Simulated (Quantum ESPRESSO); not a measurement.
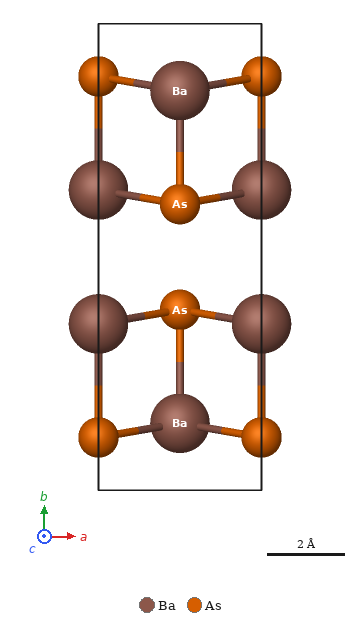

The structure as given in the input (ball-and-stick view of the cell 2 times as large as that of the calculation, set on its symmetry axes, along the c axis). An atom can appear more than once, as a periodic image.

Fields calculation of BaAs (part 1 of 2)

System: BaAs (4 atoms in the cell).
Method: Kohn-Sham DFT of a periodic cell, PBE, PseudoDojo 0.4.1 SR LDA stringent, no spin polarisation (Quantum ESPRESSO 7.5).

The structure was made by swapping elements on the sites of another compound; it need not be a known phase. Some settings of this run were made unusual or wrong on purpose.

Input file
```
&CONTROL
  calculation = 'scf'
  prefix = 'pwscf'
  outdir = './tmp'
  pseudo_dir = './pseudo'
  tprnfor = .true.
  tstress = .true.
  disk_io = 'low'
/
&SYSTEM
  ibrav = 0
  nat = 4
  ntyp = 2
  ecutwfc = 10
  nbnd = 44
  input_dft = 'pbe'
  occupations = 'smearing'
  smearing = 'gaussian'
  degauss = 0.00367493
/
&ELECTRONS
  conv_thr = 8d-10
  electron_maxstep = 60
  mixing_beta = 0.5
/
ATOMIC_SPECIES
Ba   137.3270 Ba.upf
As    74.9216 As.upf
CELL_PARAMETERS angstrom
   2.1344094600   -6.1073581800    0.0000000000
   2.1344094600    6.1073581800    0.0000000000
   0.0000000000    0.0000000000    4.7142446400
ATOMIC_POSITIONS crystal
Ba     0.3565043900    0.6434956100    0.2500000000
Ba     0.6434956100    0.3565043900    0.7500000000
As     0.8868549900    0.1131450100    0.7500000000
As     0.1131450100    0.8868549900    0.2500000000
K_POINTS automatic
6 6 5 0 0 0
```

Run on 1 thread of Intel Xeon (Sapphire Rapids), 16 GiB of memory available, shared host.

Run as:
```bash
OMP_NUM_THREADS=1 pw.x -in pw.in > pw.out
```

Log
```
This program is part of the open-source Quantum ESPRESSO suite
     for quantum simulation of materials; please cite
         "P. Giannozzi et al., J. Phys.:Condens. Matter 21 395502 (2009);
         "P. Giannozzi et al., J. Phys.:Condens. Matter 29 465901 (2017);
         "P. Giannozzi et al., J. Chem. Phys. 152 154105 (2020);
          URL
     in publications or presentations arising from this work. More details at

     IMPORTANT: XC functional enforced from input :
     Exchange-correlation= PBE
                           (   1   4   3   4   0   0   0)
     Any further DFT definition will be discarded
     Please, verify this is what you really want

     Message from routine setup:
     using ibrav=0 with symmetry is DISCOURAGED, use correct ibrav instead

     G-vector sticks info
     --------------------
     sticks:   dense  smooth     PW     G-vecs:    dense   smooth      PW
     Sum         299     299    119                 3511     3511     893

     Using Slab Decomposition

     bravais-lattice index     =            0
     lattice parameter (alat)  =      12.2257  a.u.
     unit-cell volume          =     829.4111 (a.u.)^3
     number of atoms/cell      =            4
     number of atomic types    =            2
     number of electrons       =        66.00
     number of Kohn-Sham states=           44
     kinetic-energy cutoff     =      10.0000  Ry
     charge density cutoff     =      40.0000  Ry
     scf convergence threshold =      8.0E-10
     mixing beta               =       0.5000
     number of iterations used =            8  plain     mixing
     Exchange-correlation= PBE
                           (   1   4   3   4   0   0   0)

     celldm(1)=  12.225743  celldm(2)=   0.000000  celldm(3)=   0.000000
     celldm(4)=   0.000000  celldm(5)=   0.000000  celldm(6)=   0.000000

     crystal axes: (cart. coord. in units of alat)
               a(1) = (   0.329914  -0.944011   0.000000 )
               a(2) = (   0.329914   0.944011   0.000000 )
               a(3) = (   0.000000   0.000000   0.728678 )

     reciprocal axes: (cart. coord. in units 2 pi/alat)
               b(1) = (  1.515544 -0.529655  0.000000 )
               b(2) = (  1.515544  0.529655 -0.000000 )
               b(3) = ( -0.000000  0.000000  1.372348 )

     PseudoPot. # 1 for Ba read from file:
     Ba.upf
     Pseudo is Norm-conserving + core correction, Zval = 10.0
     Generated using ONCVPSP code by D. R. Hamann
     Using radial grid of 1912 points,  6 beta functions with:
                l(1) =   0
                l(2) =   0
                l(3) =   1
                l(4) =   1
                l(5) =   2
                l(6) =   2

     PseudoPot. # 2 for As read from file:
     As.upf
     Pseudo is Norm-conserving + core correction, Zval = 23.0
     Generated using ONCVPSP code by D. R. Hamann
     Using radial grid of 1326 points,  6 beta functions with:
                l(1) =   0
                l(2) =   0
                l(3) =   1
                l(4) =   1
                l(5) =   2
                l(6) =   2

     atomic species   valence    mass     pseudopotential
     Ba               10.00   137.32700     Ba( 1.00)
     As               23.00    74.92160     As( 1.00)

      8 Sym. Ops., with inversion, found ( 4 have fractional translation)

   Cartesian axes

     site n.     atom                  positions (alat units)
         1        Ba     tau(   1) = (   0.3299144   0.2709228   0.1821695  )
         2        Ba     tau(   2) = (   0.3299144  -0.2709228   0.5465086  )
         3        As     tau(   3) = (   0.3299144  -0.7303906   0.5465086  )
         4        As     tau(   4) = (   0.3299144   0.7303906   0.1821695  )

     number of k points=    39  Gaussian smearing, width (Ry)=  0.0037
                       cart. coord. in units 2pi/alat
        k(    1) = (   0.0000000   0.0000000   0.0000000), wk =   0.0111111
        k(    2) = (   0.0000000   0.0000000   0.2744696), wk =   0.0222222
        k(    3) = (   0.0000000   0.0000000   0.5489393), wk =   0.0222222
        k(    4) = (   0.2525907   0.0882758   0.0000000), wk =   0.0444444
        k(    5) = (   0.2525907   0.0882758   0.2744696), wk =   0.0888889
        k(    6) = (   0.2525907   0.0882758   0.5489393), wk =   0.0888889
        k(    7) = (   0.5051815   0.1765516   0.0000000), wk =   0.0444444
        k(    8) = (   0.5051815   0.1765516   0.2744696), wk =   0.0888889
        k(    9) = (   0.5051815   0.1765516   0.5489393), wk =   0.0888889
        k(   10) = (  -0.7577722  -0.2648275   0.0000000), wk =   0.0222222
        k(   11) = (  -0.7577722  -0.2648275   0.2744696), wk =   0.0444444
        k(   12) = (  -0.7577722  -0.2648275   0.5489393), wk =   0.0444444
        k(   13) = (   0.5051815  -0.0000000   0.0000000), wk =   0.0222222
        k(   14) = (   0.5051815  -0.0000000   0.2744696), wk =   0.0444444
        k(   15) = (   0.5051815  -0.0000000   0.5489393), wk =   0.0444444
        k(   16) = (   0.7577722   0.0882758   0.0000000), wk =   0.0444444
        k(   17) = (   0.7577722   0.0882758   0.2744696), wk =   0.0888889
        k(   18) = (   0.7577722   0.0882758   0.5489393), wk =   0.0888889
        k(   19) = (  -0.5051815  -0.3531033   0.0000000), wk =   0.0444444
        k(   20) = (  -0.5051815  -0.3531033   0.2744696), wk =   0.0888889
        k(   21) = (  -0.5051815  -0.3531033   0.5489393), wk =   0.0888889
        k(   22) = (  -0.2525907  -0.2648275   0.0000000), wk =   0.0444444
        k(   23) = (  -0.2525907  -0.2648275   0.2744696), wk =   0.0888889
        k(   24) = (  -0.2525907  -0.2648275   0.5489393), wk =   0.0888889
        k(   25) = (   0.0000000  -0.1765516   0.0000000), wk =   0.0222222
        k(   26) = (   0.0000000  -0.1765516   0.2744696), wk =   0.0444444
        k(   27) = (   0.0000000  -0.1765516   0.5489393), wk =   0.0444444
        k(   28) = (   1.0103630  -0.0000000   0.0000000), wk =   0.0222222
        k(   29) = (   1.0103630  -0.0000000   0.2744696), wk =   0.0444444
        k(   30) = (   1.0103630  -0.0000000   0.5489393), wk =   0.0444444
        k(   31) = (  -0.2525907  -0.4413791   0.0000000), wk =   0.0444444
        k(   32) = (  -0.2525907  -0.4413791   0.2744696), wk =   0.0888889
        k(   33) = (  -0.2525907  -0.4413791   0.5489393), wk =   0.0888889
        k(   34) = (  -0.0000000  -0.3531033   0.0000000), wk =   0.0222222
        k(   35) = (  -0.0000000  -0.3531033   0.2744696), wk =   0.0444444
        k(   36) = (  -0.0000000  -0.3531033   0.5489393), wk =   0.0444444
        k(   37) = (  -1.5155444   0.0000000   0.0000000), wk =   0.0111111
        k(   38) = (  -1.5155444   0.0000000   0.2744696), wk =   0.0222222
        k(   39) = (  -1.5155444   0.0000000   0.5489393), wk =   0.0222222

     Dense  grid:     3511 G-vectors     FFT dimensions: (  25,  25,  18)

     Check: negative core charge=   -0.025119

     Initial potential from superposition of free atoms

     starting charge      65.9713, renormalised to      66.0000

     negative rho (up, down):  1.889E+00 0.000E+00
     Starting wfcs are   36 randomized atomic wfcs +    8 random wfcs

     Self-consistent Calculation

     iteration #  1     ecut=    10.00 Ry     beta= 0.50
     Davidson diagonalization with overlap
     ethr =  1.00E-02,  avg # of iterations =  6.7

     negative rho (up, down):  2.056E-03 0.000E+00

     total energy              =    -960.10497356 Ry
     estimated scf accuracy    <     327.60199567 Ry

     iteration #  2     ecut=    10.00 Ry     beta= 0.50
     Davidson diagonalization with overlap
     ethr =  1.00E-02,  avg # of iterations =  4.1

     negative rho (up, down):  1.082E-04 0.000E+00

     total energy              =    -978.62884099 Ry
     estimated scf accuracy    <      65.70475167 Ry

     iteration #  3     ecut=    10.00 Ry     beta= 0.50
     Davidson diagonalization with overlap
     ethr =  1.00E-02,  avg # of iterations =  3.6

     total energy              =    -973.96206342 Ry
     estimated scf accuracy    <      14.35903467 Ry

     iteration #  4     ecut=    10.00 Ry     beta= 0.50
     Davidson diagonalization with overlap
     ethr =  1.00E-02,  avg # of iterations =  2.2

     total energy              =    -974.19825256 Ry
     estimated scf accuracy    <       4.93107524 Ry

     iteration #  5     ecut=    10.00 Ry     beta= 0.50
     Davidson diagonalization with overlap
     ethr =  7.47E-03,  avg # of iterations =  2.0

     total energy              =    -975.02124906 Ry
     estimated scf accuracy    <       0.26295666 Ry

     iteration #  6     ecut=    10.00 Ry     beta= 0.50
     Davidson diagonalization with overlap
     ethr =  3.98E-04,  avg # of iterations =  2.6

     total energy              =    -975.06493908 Ry
     estimated scf accuracy    <       0.00686093 Ry

     iteration #  7     ecut=    10.00 Ry     beta= 0.50
     Davidson diagonalization with overlap
     ethr =  1.04E-05,  avg # of iterations =  5.4

     total energy              =    -975.06537976 Ry
     estimated scf accuracy    <       0.00045489 Ry

     iteration #  8     ecut=    10.00 Ry     beta= 0.50
     Davidson diagonalization with overlap
     ethr =  6.89E-07,  avg # of iterations =  2.7

     total energy              =    -975.06536985 Ry
     estimated scf accuracy    <       0.00002037 Ry

     iteration #  9     ecut=    10.00 Ry     beta= 0.50
     Davidson diagonalization with overlap
     ethr =  3.09E-08,  avg # of iterations =  2.0

     total energy              =    -975.06535625 Ry
     estimated scf accuracy    <       0.00000174 Ry

     iteration # 10     ecut=    10.00 Ry     beta= 0.50
     Davidson diagonalization with overlap
     ethr =  2.64E-09,  avg # of iterations =  2.0

     total energy              =    -975.06535351 Ry
     estimated scf accuracy    <       0.00000008 Ry

     iteration # 11     ecut=    10.00 Ry     beta= 0.50
     Davidson diagonalization with overlap
     ethr =  1.16E-10,  avg # of iterations =  2.0

     total energy              =    -975.06535264 Ry
     estimated scf accuracy    <          6.1E-09 Ry

     iteration # 12     ecut=    10.00 Ry     beta= 0.50
     Davidson diagonalization with overlap
     ethr =  9.25E-12,  avg # of iterations =  2.0

     End of self-consistent calculation

          k = 0.0000 0.0000 0.0000 (   431 PWs)   bands (ev):

  -321.4726-317.6249-119.7082-118.9621-117.8057-116.2229-116.2179-110.5517
   -13.4875 -12.2936 -11.4516 -11.3052 -10.9884  -9.9532  -9.2694  -7.8515
    -7.7299  -6.8928  -6.3703  -5.5100  -5.0545  -4.1459   1.6783   1.9295
     2.5249   2.6082   2.7770   2.8967  12.3577  13.3157  13.4118  13.4742
    13.4899  14.3282  14.4204  14.8697  14.9017  15.0573  17.4459  17.4672
    18.0574  18.5049  18.7995  19.7970

          k = 0.0000 0.0000 0.2745 (   443 PWs)   bands (ev):

  -325.0428-319.7898-123.1416-123.0064-119.3279-117.8880-117.3919-112.7492
   -14.5351 -12.7749 -11.7378 -11.3955 -11.3362 -10.2744  -9.5488  -9.4955
    -8.5369  -7.8437  -7.3322  -7.2829  -6.6838  -4.4973   1.6750   2.0571
     2.6056   2.6977   2.7612   2.8465  11.5439  11.7473  12.4624  12.7749
    13.6080  13.8752  14.7605  14.8047  15.6508  16.7401  18.0256  18.0722
    18.2731  18.5240  20.1219  20.5650

          k = 0.0000 0.0000 0.5489 (   431 PWs)   bands (ev):

  -319.8208-318.8884-118.4289-117.8564-117.0430-116.0878-114.8757-113.7267
   -12.7070 -12.6238 -11.5585 -11.3168  -8.4518  -8.4034  -8.2318  -7.5148
    -7.3714  -7.1249  -7.1189  -6.7182  -5.7202  -5.6940   1.9821   2.3570
     2.5323   2.7453   2.8201   2.9430  10.7126  10.8109  12.4081  12.6617
    12.7124  13.0534  15.6936  16.1532  16.4539  17.7382  18.4887  19.0349
    19.1614  19.7914  20.0343  20.3166

          k = 0.2526 0.0883 0.0000 (   437 PWs)   bands (ev):

  -322.2084-319.9217-120.2070-119.4545-117.6631-117.5648-116.1480-115.6096
   -13.5830 -12.4638 -11.5624 -11.4069 -10.6123  -9.1174  -8.7187  -8.1921
    -8.0670  -7.3525  -7.0218  -6.9758  -6.2692  -6.2669   1.7781   2.0519
     2.3884   2.6703   2.7261   2.9367  11.3420  12.2465  12.6046  12.7078
    13.4515  13.8024  14.9910  15.0672  15.4918  16.3049  16.6192  17.9220
    18.8464  19.5837  19.7058  20.5350

          k = 0.2526 0.0883 0.2745 (   441 PWs)   bands (ev):

  -324.1864-319.8546-122.8910-121.0361-118.5263-117.6901-116.0963-115.1884
   -14.2544 -12.7324 -11.7666 -11.6243 -11.4405  -9.4322  -9.1669  -8.7956
    -8.0463  -7.6773  -7.3634  -7.0406  -6.5989  -5.7349   1.8491   1.9708
     2.5172   2.5225   2.7779   2.8605  11.2615  11.6087  11.8779  12.8793
    13.2743  13.7051  14.9453  15.6260  16.0577  16.7437  17.3338  18.0561
    18.5274  19.5044  19.7604  20.4344

          k = 0.2526 0.0883 0.5489 (   437 PWs)   bands (ev):

  -321.2466-320.7519-120.0443-118.6090-118.2642-117.6551-116.1576-115.4980
   -13.1339 -13.0250 -11.5998 -11.3302  -9.9179  -9.3781  -8.7827  -8.3148
    -7.9957  -7.5453  -7.1539  -6.9109  -6.4621  -5.5620   2.0809   2.1637
     2.3967   2.5025   2.7027   2.7961  10.9652  11.1918  12.2021  12.4300
    12.8112  13.1385  15.7151  15.9764  16.8849  17.8378  17.9314  18.3011
    19.2595  19.5099  19.6468  20.6587

          k = 0.5052 0.1766 0.0000 (   444 PWs)   bands (ev):

  -324.4600-321.4455-123.4419-120.6799-119.8749-119.0230-118.1040-114.6872
   -14.3147 -13.2500 -11.6626 -11.4922 -10.3557 -10.2225  -9.7527  -8.8777
    -8.7931  -8.4613  -8.1703  -7.1534  -6.2313  -6.1997   1.9783   2.2451
     2.3164   2.6081   2.7452   2.8749  10.2596  11.1890  11.3815  11.4434
    12.2392  14.2555  15.6685  15.7654  16.2139  16.7315  18.0945  18.6547
    18.8842  19.6123  20.7781  21.2557

          k = 0.5052 0.1766 0.2745 (   448 PWs)   bands (ev):

  -325.1234-322.6319-123.1736-122.1067-121.1448-120.0842-117.6992-116.3761
   -14.1931 -13.8365 -11.6531 -11.6267 -11.0329 -10.5378  -9.8380  -9.2968
    -9.1016  -8.5522  -8.5129  -7.6135  -6.9923  -6.1147   1.8784   2.0403
     2.3829   2.4714   2.5194   2.8723  10.7303  10.7895  11.2771  12.2974
    12.9222  13.7140  15.0366  16.1901  16.6451  17.0809  17.9736  18.2868
    18.8853  19.8040  20.0420  21.2799

          k = 0.5052 0.1766 0.5489 (   440 PWs)   bands (ev):

  -323.5887-320.1363-121.8261-120.4796-119.9429-118.3996-116.3465-113.6392
   -13.8777 -13.0624 -11.5872 -11.5584 -10.8514 -10.0323  -8.8287  -8.6441
    -8.1039  -7.9911  -7.4264  -6.6798  -6.4623  -5.5921   1.7302   1.9568
     2.1971   2.2783   2.5376   2.6867  11.4989  11.7813  11.9132  12.4667
    13.3258  13.4910  15.1725  15.7957  16.8816  17.8658  18.3804  18.4933
    18.6956  19.5077  20.0598  20.7828

          k =-0.7578-0.2648 0.0000 (   452 PWs)   bands (ev):

  -327.1795-322.4236-125.8630-123.4227-121.3149-119.8254-119.3302-115.5681
   -14.9697 -13.6731 -11.8616 -11.6528 -11.6253 -10.9238 -10.2904 -10.2218
    -9.5570  -8.9014  -7.8779  -7.4267  -7.2356  -6.5006   2.0070   2.2934
     2.4834   2.5323   2.7259   2.7930  10.0737  10.0988  10.6457  10.8418
    11.9008  14.2676  15.6429  16.2949  17.0021  17.5087  17.9377  19.0602
    19.3151  19.7505  20.6620  21.2615

          k =-0.7578-0.2648 0.2745 (   452 PWs)   bands (ev):
```

Cost: the Quantum ESPRESSO run behind this (4 atoms in its input) took 16 s (wall time) on one thread of Intel Xeon Platinum 8488C (Sapphire Rapids). The machine was shared with other jobs.
